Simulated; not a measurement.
# C₃HF₅: a spread of methods and bases, part 2 of 2

Gaussian basis; the settings change from run to run. Earlier steps stand in the parts before.

## (7) revPBE/def2-SVP

This run has atoms shaken by 0.15 Å, the search for lower states set to light.

in.yaml reads:

```yaml
crystal:
  periodic: [false, false, false]
  atoms:
    - {symbol: F, position_ang: [0.104079, -0.805389, 1.561028]}
    - {symbol: C, position_ang: [-0.728498, 0.002457, 0.798289]}
    - {symbol: C, position_ang: [0.323919, 0.721292, -0.010585]}
    - {symbol: F, position_ang: [-0.382292, 1.854458, -0.992881]}
    - {symbol: F, position_ang: [1.515771, 1.331015, 0.295101]}
    - {symbol: C, position_ang: [0.398998, -0.719147, -0.464788]}
    - {symbol: F, position_ang: [1.436830, -1.191938, -0.505345]}
    - {symbol: F, position_ang: [-0.320430, -1.033127, -2.055400]}
    - {symbol: H, position_ang: [-1.454586, -0.371509, 0.909392]}
basis:
  gaussian: {orbitals: def2-SVP}
hamiltonian: {xc: {name: revPBE}}
scf: {lower_state_search: light}
output: {forces: true}
```

Launch:

```console
> dft run in.yaml --threads 4 --pin off --events-out ev --progress --plain --max-ram 11315MiB
```

Log (excerpt; [...] marks lines left out):

```text
Functional definition: revPBE
  name "revPBE"
  cite "Zhang & Yang, Phys. Rev. Lett. 80, 890 (1998) doi:10.1103/PhysRevLett.80.890"
  cite "Perdew, Burke & Ernzerhof, Phys. Rev. Lett. 77, 3865 (1996) doi:10.1103/PhysRevLett.77.3865"
[...]
1272 factors; their error is unknown
[...]
mean field -16682.24895294 eV, -613.0613413860 hartree, gradient 4.0e-5 eV, S^2 0.000000; 0 other end points of the search recorded, 0 dependent functions left out
[...]
reference -16682.24897416 eV, -613.0613421660 hartree; 32, 32 occupied and 85, 85 virtual orbitals, 1272 factors
Total energy: -16682.24897416 eV, -613.0613421660 hartree
Atom 0 at     0.104079    -0.805389     1.561028 Å, force     1.229904    -0.442541     4.630909 eV/Å
Atom 1 at    -0.728498     0.002457     0.798289 Å, force    22.244728     6.050857    -3.829995 eV/Å
Atom 2 at     0.323919     0.721292    -0.010585 Å, force    -1.359668     3.194719    -5.066010 eV/Å
Atom 3 at    -0.382292     1.854458    -0.992881 Å, force     1.417238    -3.243003     2.424568 eV/Å
Atom 4 at     1.515771     1.331015     0.295101 Å, force    -1.565692    -0.565275     1.183312 eV/Å
Atom 5 at     0.398998    -0.719147    -0.464788 Å, force   -13.615360     9.255521    -5.720614 eV/Å
Atom 6 at     1.436830    -1.191938    -0.505345 Å, force    11.046555    -7.201803     0.614448 eV/Å
Atom 7 at    -0.320430    -1.033127    -2.055400 Å, force     1.395881     0.858517     3.593219 eV/Å
Atom 8 at    -1.454586    -0.371509     0.909392 Å, force   -20.793584    -7.906991     2.170164 eV/Å
Dipole moment:     0.051342    -0.206752     0.636633 e Å
```

Run time: 1.2 s. Hardware: 4 threads of Arm Neoverse V1, shared host.

Largest force 23.369 eV/Å, dipole 3.22 D.

## (8) revPBE/def2-SVP

in.yaml reads:

```yaml
crystal:
  periodic: [false, false, false]
  atoms:
    - {symbol: F, position_ang: [-0.030693, -0.581430, 1.887403]}
    - {symbol: C, position_ang: [-0.513223, -0.204899, 0.693557]}
    - {symbol: C, position_ang: [0.249432, 0.810714, -0.129711]}
    - {symbol: F, position_ang: [-0.440357, 1.732997, -0.796361]}
    - {symbol: F, position_ang: [1.388454, 1.293457, 0.346166]}
    - {symbol: C, position_ang: [0.214597, -0.620097, -0.566911]}
    - {symbol: F, position_ang: [1.324415, -1.336477, -0.457508]}
    - {symbol: F, position_ang: [-0.506497, -0.980784, -1.625576]}
    - {symbol: H, position_ang: [-1.597626, -0.159681, 0.631942]}
basis:
  gaussian: {orbitals: def2-SVP}
hamiltonian: {xc: {name: revPBE}}
output: {forces: true}
```

Same command.

Log (excerpt; [...] marks lines left out):

```text
Functional definition: revPBE
  name "revPBE"
  cite "Zhang & Yang, Phys. Rev. Lett. 80, 890 (1998) doi:10.1103/PhysRevLett.80.890"
  cite "Perdew, Burke & Ernzerhof, Phys. Rev. Lett. 77, 3865 (1996) doi:10.1103/PhysRevLett.77.3865"
[...]
1272 factors; their error is unknown
[...]
mean field -16691.10415405 eV, -613.3867640245 hartree, gradient 2.2e-5 eV, S^2 0.000000; 0 other end points of the search recorded, 0 dependent functions left out
[...]
reference -16691.10417493 eV, -613.3867647918 hartree; 32, 32 occupied and 85, 85 virtual orbitals, 1272 factors
Total energy: -16691.10417493 eV, -613.3867647918 hartree
Atom 0 at    -0.030693    -0.581430     1.887403 Å, force     0.283675    -0.252847     0.805051 eV/Å
Atom 1 at    -0.513223    -0.204899     0.693557 Å, force    -0.079538    -0.051527     0.174777 eV/Å
Atom 2 at     0.249432     0.810714    -0.129711 Å, force    -0.073086     0.002711    -0.059120 eV/Å
Atom 3 at    -0.440357     1.732997    -0.796361 Å, force    -0.584965     0.698316    -0.545625 eV/Å
Atom 4 at     1.388454     1.293457     0.346166 Å, force     0.932750     0.354641     0.434538 eV/Å
Atom 5 at     0.214597    -0.620097    -0.566911 Å, force    -0.072671     0.034201    -0.049728 eV/Å
Atom 6 at     1.324415    -1.336477    -0.457508 Å, force     0.909925    -0.577916     0.149590 eV/Å
Atom 7 at    -0.506497    -0.980784    -1.625576 Å, force    -0.607955    -0.247627    -0.834718 eV/Å
Atom 8 at    -1.597626    -0.159681     0.631942 Å, force    -0.708135     0.040047    -0.074766 eV/Å
Dipole moment:    -0.243204     0.001886     0.013190 e Å
```

It took 1.2 s on 4 threads of Arm Neoverse V1, shared host.

Largest force 1.088 eV/Å, dipole 1.17 D.

## (9) PBEsol/cc-pVTZ-DK

Set apart from the defaults: D3(BJ) dispersion.

Edit in.yaml of step 8 so:

```diff
@@ -13,4 +13,4 @@
 basis:
-  gaussian: {orbitals: def2-SVP}
-hamiltonian: {xc: {name: revPBE}}
+  gaussian: {orbitals: cc-pVTZ-DK}
+hamiltonian: {xc: {name: PBEsol}, dispersion: d3bj}
 output: {forces: true}
```

Same command.

Log (excerpt; [...] marks lines left out):

```text
Functional definition: PBEsol
  name "PBEsol"
  cite "Perdew et al., Phys. Rev. Lett. 100, 136406 (2008) doi:10.1103/PhysRevLett.100.136406"
  cite "Perdew, Burke & Ernzerhof, Phys. Rev. Lett. 77, 3865 (1996) doi:10.1103/PhysRevLett.77.3865"
  parent pbesol
[...]
1285 factors; their error is unknown
[...]
mean field -16660.21232177 eV, -612.2515101274 hartree, gradient 1.6e-5 eV, S^2 0.000000; 0 other end points of the search recorded, 0 dependent functions left out
[...]
reference -16660.21234344 eV, -612.2515109238 hartree; 32, 32 occupied and 222, 222 virtual orbitals, 1285 factors
Total energy: -16660.26648077 eV, -612.2535004341 hartree
Relativity: scalar
Atom 0 at    -0.030693    -0.581430     1.887403 Å, force     0.162149    -0.124041     0.393196 eV/Å
Atom 1 at    -0.513223    -0.204899     0.693557 Å, force     0.026061    -0.025721     0.081905 eV/Å
Atom 2 at     0.249432     0.810714    -0.129711 Å, force    -0.034836    -0.073083    -0.064871 eV/Å
Atom 3 at    -0.440357     1.732997    -0.796361 Å, force    -0.306365     0.352701    -0.260517 eV/Å
Atom 4 at     1.388454     1.293457     0.346166 Å, force     0.449411     0.144918     0.232492 eV/Å
Atom 5 at     0.214597    -0.620097    -0.566911 Å, force    -0.030982     0.098481    -0.012668 eV/Å
Atom 6 at     1.324415    -1.336477    -0.457508 Å, force     0.439195    -0.269831     0.105782 eV/Å
Atom 7 at    -0.506497    -0.980784    -1.625576 Å, force    -0.318142    -0.133062    -0.408999 eV/Å
Atom 8 at    -1.597626    -0.159681     0.631942 Å, force    -0.386492     0.029637    -0.066322 eV/Å
Dipole moment:    -0.259729     0.000115     0.020302 e Å
```

It took 2.6 s on 4 threads of Arm Neoverse V1, shared host; peak memory 0.34 GiB.

Largest force 0.535 eV/Å, dipole 1.25 D.

## (10) SVWN5/cc-pVTZ-DK

Options: unrestricted orbitals, a grid of angular degree 11, high accuracy.

Edit in.yaml of step 9 so:

```diff
@@ -13,4 +13,6 @@
 basis:
-  gaussian: {orbitals: cc-pVTZ-DK}
-hamiltonian: {xc: {name: PBEsol}, dispersion: d3bj}
+  gaussian: {orbitals: cc-pVTZ-DK, final_grid: {core_spheres: 5, valence_spheres: 4, degree: 11}}
+magnetization: {spin_polarized: true, initial_magnetization: 0}
+hamiltonian: {xc: {name: SVWN5}}
+accuracy: high
 output: {forces: true}
```

The command is unchanged.

Log (excerpt; [...] marks lines left out):

```text
Functional definition: SVWN5
  name "SVWN5"
  cite "Dirac, Proc. Camb. Phil. Soc. 26, 376 (1930) doi:10.1017/S0305004100016108"
  cite "Slater, Phys. Rev. 81, 385 (1951) doi:10.1103/PhysRev.81.385"
  cite "Vosko, Wilk & Nusair, Can. J. Phys. 58, 1200 (1980) doi:10.1139/p80-159"
[...]
4502 factors; integrals over basis functions are off by at most 2.0e-8 eV
[...]
mean field -16615.61255762 eV, -610.6124990259 hartree, gradient 5.2e-8 eV, S^2 0.000000; 0 other end points of the search recorded, 0 dependent functions left out
[...]
reference -16615.61256070 eV, -610.6124991390 hartree; 32, 32 occupied and 222, 222 virtual orbitals, 4502 factors
Total energy: -16615.61256070 eV, -610.6124991390 hartree
Relativity: scalar
Atom 0 at    -0.030693    -0.581430     1.887403 Å, force     0.074849     0.007390    -0.029802 eV/Å
Atom 1 at    -0.513223    -0.204899     0.693557 Å, force     0.554961    -0.045736     0.105013 eV/Å
Atom 2 at     0.249432     0.810714    -0.129711 Å, force    -0.018814    -0.178420    -0.000251 eV/Å
Atom 3 at    -0.440357     1.732997    -0.796361 Å, force    -0.110938    -0.018188    -0.012830 eV/Å
Atom 4 at     1.388454     1.293457     0.346166 Å, force     0.013803    -0.106102     0.024532 eV/Å
Atom 5 at     0.214597    -0.620097    -0.566911 Å, force    -0.011184     0.149056     0.099448 eV/Å
Atom 6 at     1.324415    -1.336477    -0.457508 Å, force     0.018068     0.073618     0.079502 eV/Å
Atom 7 at    -0.506497    -0.980784    -1.625576 Å, force    -0.109830     0.026987     0.000931 eV/Å
Atom 8 at    -1.597626    -0.159681     0.631942 Å, force    -0.410916     0.091395    -0.266544 eV/Å
Dipole moment:    -0.269703     0.000248     0.020659 e Å
```

It took 14 s on 4 threads of Arm Neoverse V1, shared host; peak memory 1.7 GiB.

Largest force 0.567 eV/Å, dipole 1.30 D, ⟨S²⟩ 0.000.

## (11) The runs in one table

```csv
level,charge,multiplicity,geometry,functions,energy (eV),time
CAM-B3LYP/pcseg-2,0,1,relaxed,254,-16712.001,2.7 s
PBE/ANO-RCC-VTZP,0,1,relaxed,254,-16714.110,6.5 s
PBE/def2-mTZVPP,0,1,shaken,182,-16698.146,2.9 s
B2PLYP/cc-pVTZ-DK,0,1,relaxed,254,-16718.952,3.2 s
RPBE/aug-cc-pVDZ,0,1,relaxed,193,-16710.722,12 s
revPBE/def2-SVP,0,1,shaken,117,-16682.249,1.2 s
revPBE/def2-SVP,0,1,relaxed,117,-16691.104,1.2 s
PBEsol/cc-pVTZ-DK,0,1,relaxed,254,-16660.266,2.6 s
SVWN5/cc-pVTZ-DK,0,1,relaxed,254,-16615.613,14 s
```

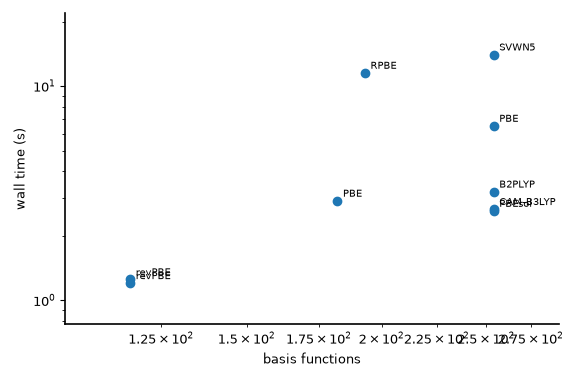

Wall time against the number of basis functions (shared host).

## (12) Results

This closing draws on all 2 parts.

| quantity | value |
| --- | --- |
| runs | 9 |
| quickest | revPBE/def2-SVP, 1.2 s |
| slowest | SVWN5/cc-pVTZ-DK, 14 s |
| spread of total energies, same state and geometry | 103.3 eV |
| dipole, same state and geometry | 1.17 to 1.36 D |

In words: SVWN5/cc-pVTZ-DK took 12 times as long as revPBE/def2-SVP. The jobs differ in tasks and options as well as level. Total energies at one charge and spin differ by 103 eV between levels, so only differences within one level mean anything. At the PBE0-D4/def2-TZVP geometry and in the same state, the sound runs without point charges leave forces up to 1.60 eV/Å (RPBE/aug-cc-pVDZ), against 23.4 eV/Å where the atoms were moved. At that geometry and state the dipole changes by 17 % between the lowest and highest value.
